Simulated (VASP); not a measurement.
# Dielectric calculation of SiO2 (part 1 of 2)

The run: dielectric calculation of SiO2 (6 atoms in the cell). Method and program: Kohn-Sham DFT of a periodic cell, r2SCAN, VASP PAW PBE potentials, recommended, no spin polarisation (VASP 6.6.1).

The structure derives from an entry of the Crystallography Open Database.

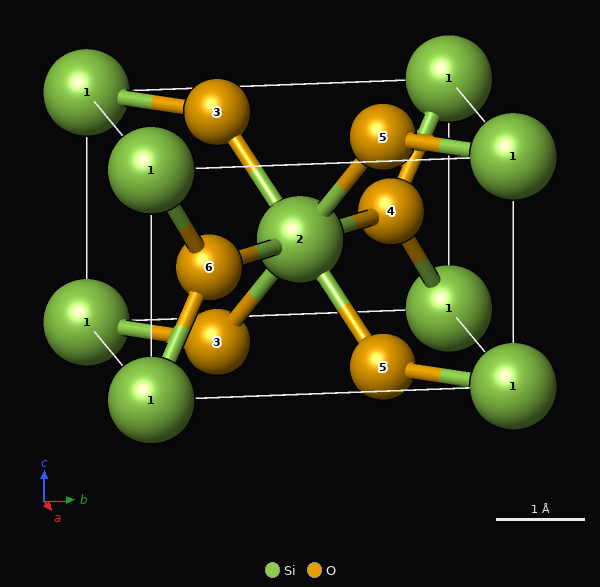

Figure 1. The structure (ball-and-stick view of the cell of the calculation, seen slightly off an axis; atoms are numbered from 1 in the order of the input). An atom can appear more than once, as a periodic image. Near neighbours in the periodic cell (some may lie outside the picture): Si has 6 O at 1.77 to 1.81 Å; O has 3 Si at 1.77 to 1.81 Å.

## INCAR
```
SYSTEM = SiO2
  ALGO = Normal
  EDIFF = 1E-8
  ENCUT = 520
  ISIF = 2
  ISMEAR = 0
  LASPH = .TRUE.
  LCALCEPS = .TRUE.
  LCHARG = .FALSE.
  LMIXTAU = .TRUE.
  LREAL = .FALSE.
  LWAVE = .FALSE.
  METAGGA = R2SCAN
  NELM = 80
  PREC = Accurate
  SIGMA = 0.02
```

## KPOINTS
```
k-points
0
G
  6 6 8
  0 0 0
```

## POSCAR
```
SiO2
1.0
    4.1922600000      0.0000000000      0.0000000000
    0.0000000000      4.1922600000      0.0000000000
    0.0000000000      0.0000000000      2.6825200000
Si O
2 4
Direct
    0.0000000000      0.0000000000      0.0000000000
    0.5000000000      0.5000000000      0.5000000000
    0.3058400000      0.3058400000      0.0000000000
    0.1941600000      0.8058400000      0.5000000000
    0.6941600000      0.6941600000      1.0000000000
    0.8058400000      0.1941600000      0.5000000000
```

Machine: 1 thread of Intel Xeon @ 2.50GHz (Skylake/Cascade Lake), 64 GiB of memory available, shared host.

Command:
```bash
cat potpaw_PBE.64/Si/POTCAR potpaw_PBE.64/O/POTCAR > POTCAR
mpirun -np 1 vasp_std > vasp.out
```

## OSZICAR
```
N       E                     dE             d eps       ncg     rms          rms(c)
DAV:   1     0.148214184762E+03    0.14821E+03   -0.18756E+04  2008   0.158E+03
DAV:   2    -0.658266398682E+02   -0.21404E+03   -0.20463E+03  2660   0.332E+02
DAV:   3    -0.728267683110E+02   -0.70001E+01   -0.69788E+01  2400   0.645E+01
DAV:   4    -0.728788998978E+02   -0.52132E-01   -0.52072E-01  2376   0.635E+00
DAV:   5    -0.728794484389E+02   -0.54854E-03   -0.54848E-03  2300   0.631E-01    0.177E+01
DAV:   6    -0.599988644184E+02    0.12881E+02   -0.10615E+01  2284   0.217E+01    0.965E+00
DAV:   7    -0.584112620609E+02    0.15876E+01   -0.19515E+00  2140   0.138E+01    0.334E+00
DAV:   8    -0.614848339594E+02   -0.30736E+01   -0.12379E+00  2204   0.950E+00    0.194E+00
DAV:   9    -0.584109672129E+02    0.30739E+01   -0.94402E-01  2172   0.727E+00    0.662E-01
DAV:  10    -0.586337209764E+02   -0.22275E+00   -0.67333E-02  2268   0.279E+00    0.464E-01
[... 49 further cycles ...]
DMP:   4    -0.587835312142E+02   -0.25138E-05   -0.14448E-05  1000   0.309E-05   0.100E-05
DMP:   5    -0.587835319673E+02   -0.75309E-06   -0.85311E-06  1000   0.205E-05   0.153E-06
DMP:   6    -0.587835324325E+02   -0.46528E-06   -0.38795E-06  1000   0.870E-06   0.192E-06
DMP:   7    -0.587835326065E+02   -0.17393E-06   -0.16162E-06  1000   0.457E-06  -0.102E-06
DMP:   8    -0.587835326844E+02   -0.77894E-07   -0.13033E-06  1000   0.334E-06  -0.157E-07
DMP:   9    -0.587835327718E+02   -0.87485E-07   -0.99202E-07  1000   0.190E-06   0.111E-06
DMP:  10    -0.587835328395E+02   -0.67662E-07   -0.52205E-07  1000   0.837E-07   0.902E-07
DMP:  11    -0.587835328727E+02   -0.33232E-07   -0.22326E-07  1000   0.372E-07   0.359E-07
DMP:  12    -0.587835328858E+02   -0.13048E-07   -0.92365E-08  1000   0.180E-07   0.973E-08
DMP:  13    -0.587835328906E+02   -0.47899E-08   -0.38209E-08  1000   0.894E-08   0.117E-08
   1 F= -.58783533E+02 E0= -.58783533E+02  d E =-.195530E-26
```

## Parts of OUTCAR
```
SYSTEM = SiO2
   EDIFF = 1E-8
   ENCUT = 520
   ISIF = 2
   ISMEAR = 0
   LASPH = .TRUE.
   LREAL = .FALSE.
   METAGGA = R2SCAN
   NELM = 80
   PREC = Accurate

 ion  position               nearest neighbor table
   1  0.000  0.000  0.000-   4 1.77   6 1.77   4 1.77   6 1.77   5 1.81   3 1.81
   2  0.500  0.500  0.500-   3 1.77   5 1.77   3 1.77   5 1.77   4 1.81   6 1.81
   3  0.306  0.306  0.000-   2 1.77   2 1.77   1 1.81
   4  0.194  0.806  0.500-   1 1.77   1 1.77   2 1.81
   5  0.694  0.694  0.000-   2 1.77   2 1.77   1 1.81
   6  0.806  0.194  0.500-   1 1.77   1 1.77   2 1.81

  LATTYP: Found a simple tetragonal cell.
 ALAT       =     4.1922600000
 C/A-ratio  =     0.6398744353

  Lattice vectors:

 A1 = (   4.1922600000,   0.0000000000,   0.0000000000)
 A2 = (   0.0000000000,   4.1922600000,   0.0000000000)
 A3 = (   0.0000000000,   0.0000000000,   2.6825200000)

Analysis of symmetry for initial positions (statically):
=====================================================================
 Subroutine PRICEL returns:
 Original cell was already a primitive cell.

 Routine SETGRP: Setting up the symmetry group for a
 simple tetragonal supercell.

 Subroutine GETGRP returns: Found 16 space group operations
 (whereof  8 operations were pure point group operations)
 out of a pool of 16 trial point group operations.

The static configuration has the point symmetry D_2h.
 The point group associated with its full space group is D_4h.

Analysis of symmetry for dynamics (positions and initial velocities):
=====================================================================
 Subroutine PRICEL returns:
 Original cell was already a primitive cell.

 Routine SETGRP: Setting up the symmetry group for a
 simple tetragonal supercell.

 Subroutine GETGRP returns: Found 16 space group operations
 (whereof  8 operations were pure point group operations)
 out of a pool of 16 trial point group operations.

The dynamic configuration has the point symmetry D_2h.
 The point group associated with its full space group is D_4h.

 Subroutine INISYM returns: Found 16 space group operations
 (whereof  8 operations are pure point group operations),
 and found     1 'primitive' translations

----------------------------------------------------------------------------------------

                                     Primitive cell

  volume of cell :      47.1454

  direct lattice vectors                    reciprocal lattice vectors
     4.192260000  0.000000000  0.000000000     0.238534824  0.000000000  0.000000000
     0.000000000  4.192260000  0.000000000     0.000000000  0.238534824  0.000000000
     0.000000000  0.000000000  2.682520000     0.000000000  0.000000000  0.372783800

  length of vectors
     4.192260000  4.192260000  2.682520000     0.238534824  0.238534824  0.372783800

  position of ions in fractional coordinates (direct lattice)
     0.000000000  0.000000000  0.000000000
     0.500000000  0.500000000  0.500000000
     0.305840000  0.305840000  0.000000000
     0.194160000  0.805840000  0.500000000
     0.694160000  0.694160000  0.000000000
     0.805840000  0.194160000  0.500000000

  ion indices of the primitive-cell ions
   primitive index   ion index
                 1           1
                 2           2
                 3           3
                 4           4
                 5           5
                 6           6

----------------------------------------------------------------------------------------

 KPOINTS: k-points

Automatic generation of k-mesh.
 Grid dimensions read from file:
 generate k-points for:    6    6    8

 Generating k-lattice:

  Cartesian coordinates                     Fractional coordinates (reciprocal lattice)
     0.039755804  0.000000000  0.000000000     0.166666667  0.000000000  0.000000000
     0.000000000  0.039755804  0.000000000     0.000000000  0.166666667  0.000000000
     0.000000000  0.000000000  0.046597975     0.000000000  0.000000000  0.125000000

  Length of vectors
     0.039755804  0.039755804  0.046597975

  Shift w.r.t. Gamma in fractional coordinates (k-lattice)
     0.000000000  0.000000000  0.000000000

 Subroutine IBZKPT returns following result:
 ===========================================

 Found     50 irreducible k-points:

 Following reciprocal coordinates:
            Coordinates               Weight
  0.000000  0.000000  0.000000      1.000000
  0.166667  0.000000  0.000000      4.000000
  0.333333  0.000000  0.000000      4.000000
  0.500000  0.000000  0.000000      2.000000
  0.166667  0.166667  0.000000      4.000000
  0.333333  0.166667  0.000000      8.000000
  0.500000  0.166667  0.000000      4.000000
  0.333333  0.333333  0.000000      4.000000
  0.500000  0.333333  0.000000      4.000000
  0.500000  0.500000  0.000000      1.000000
  0.000000  0.000000  0.125000      2.000000
  0.166667  0.000000  0.125000      8.000000
  0.333333  0.000000  0.125000      8.000000
  0.500000  0.000000  0.125000      4.000000
  0.166667  0.166667  0.125000      8.000000
  0.333333  0.166667  0.125000     16.000000
  0.500000  0.166667  0.125000      8.000000
  0.333333  0.333333  0.125000      8.000000
  0.500000  0.333333  0.125000      8.000000
  0.500000  0.500000  0.125000      2.000000
  0.000000  0.000000  0.250000      2.000000
  0.166667  0.000000  0.250000      8.000000
  0.333333  0.000000  0.250000      8.000000
  0.500000  0.000000  0.250000      4.000000
 [... further k-points ...]
   k-points           NKPTS =     50   k-points in BZ     NKDIM =     50   number of bands    NBANDS=     20
   number of dos      NEDOS =    301   number of ions     NIONS =      6
   total plane-waves  NPLWV =  20480
   dimension x,y,z NGX =    32 NGY =   32 NGZ =   20
   dimension x,y,z NGXF=    64 NGYF=   64 NGZF=   40
   ions per type =               2   4
   NGX,Y,Z   is equivalent  to a cutoff of  12.69, 12.69, 12.39 a.u.
   NGXF,Y,Z  is equivalent  to a cutoff of  25.38, 25.38, 24.79 a.u.
 SYSTEM =  SiO2
   PREC   = accura    normal or accurate (medium, high low for compatibility)
   ISTART =      0    job   : 0-new  1-cont  2-samecut
   ICHARG =      2    charge: 1-file 2-atom 10-const
   ISPIN  =      1    spin polarized calculation?
   LNONCOLLINEAR =      F non collinear calculations
   LSORBIT =      F    spin-orbit coupling
   LASPH  =      T    aspherical Exc in radial PAW
   ENCUT  =  520.0 eV  38.22 Ry    6.18 a.u.   7.79  7.79  4.99*2*pi/ulx,y,z
   NELM   =     80;   NELMIN=  2; NELMDL= -5     # of ELM steps
   EDIFF  = 0.1E-07   stopping-criterion for ELM
   LREAL  =      F    real-space projection
   EDIFFG = 0.1E-06   stopping-criterion for IOM
   NSW    =      0    number of steps for IOM
   IBRION =     -1    ionic relax: 0-MD 1-quasi-New 2-CG
   NFREE  =      0    steps in history (QN), initial steepest desc. (CG)
   ISIF   =      2    stress and relaxation
   ISYM   =      2    0-nonsym 1-usesym 2-fastsym
   POTIM  = 0.5000    time-step for ionic-motion
   TEBEG  =    0.0;   TEEND  =   0.0 temperature during run
   PSTRESS=    0.0 pullay stress
   NELECT =      32.0000    total number of electrons
   NUPDOWN=      -1.0000    fix difference up-down
   EMIN   =  10.00;   EMAX   =-10.00  energy-range for DOS
   EFERMI =   0.00;   METHOD = LEGACY
   ISMEAR =     0;   SIGMA  =   0.02  broadening in eV -4-tet -1-fermi 0-gaus
   EFERMI_NEDOS =   21; number of points for ismear=-14 and -15
   IALGO  =     38    algorithm
   IMIX   =      4    mixing-type and parameters
     AMIX     =   0.40;   BMIX     =  1.00
     AMIX_MAG =   1.60;   BMIX_MAG =  1.00
  volume/ion in A,a.u.               =       7.86        53.03
  Fermi-wavevector in a.u.,A,eV,Ry     =   1.438727  2.718800 28.163176  2.069935
  Thomas-Fermi vector in A             =   2.557662
   LORBIT       =      0    0 simple, 1 ext, 2 COOP (PROOUT), +10 PAW based schemes
   METAGGA = R2SCAN    functional components
   LHFCALC =     F    Hartree Fock is set to
   AEXX    =    0.0000 exact exchange contribution
   IVDW    =     0    specifies the selected vdW correction
   LEPSILON=     F    determine dielectric tensor
   LRPA    =     F    only Hartree local field effects (RPA)
   LRPA       =     F
 non-spin polarized calculation
 Gauss-broadening in eV      SIGMA  =   0.02
  energy-cutoff  :      520.00
  volume of cell :       47.15
 maximum number of plane-waves:      1290
 NGX is ok and might be reduce to    32
   NGX = 15   NGY = 15   NGZ =  9

 Total electronic dipole moment: p[elc]=(    -0.00000     0.00000    -0.00000 ) |e| Angst

 Total electronic dipole moment: p[elc]=(     0.00000     0.00571     0.00000 ) |e| Angst

 number of electron      31.9999975 magnetization
```

The VASP run behind this (6 atoms in its input) took 26 min (wall time) on one MPI rank of Intel Xeon Platinum 8259CL (Skylake/Cascade Lake). The machine was shared with other jobs.
